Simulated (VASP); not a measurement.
# Nb: crystal structure

Niobium (Nb) in the cubic space group Im3̄m, a = 3.263 Å. Cell and atoms were relaxed with PBEsol in VASP.

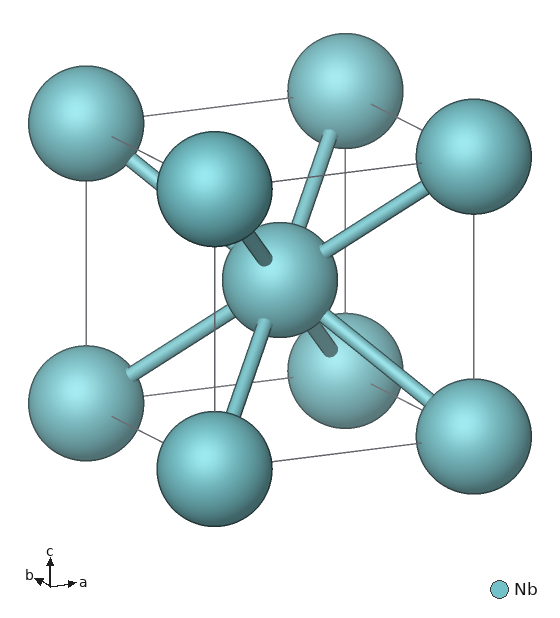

The frame is the conventional cell.

Each Nb has eight Nb neighbours, 2.83 Å away, at the corners of a regular cube. Six more follow at 3.26 Å.

The conventional cell holds 2 formula units in 34.8 Å³, which makes a density of 8.88 g/cm³.

Measured cost: 14 s on 2 MPI ranks of Intel Xeon Platinum 8488C (Sapphire Rapids), shared host (VASP, cell relaxation, PBEsol, Nb, 1 atom, k-mesh 12×12×12, cutoff 290 eV).
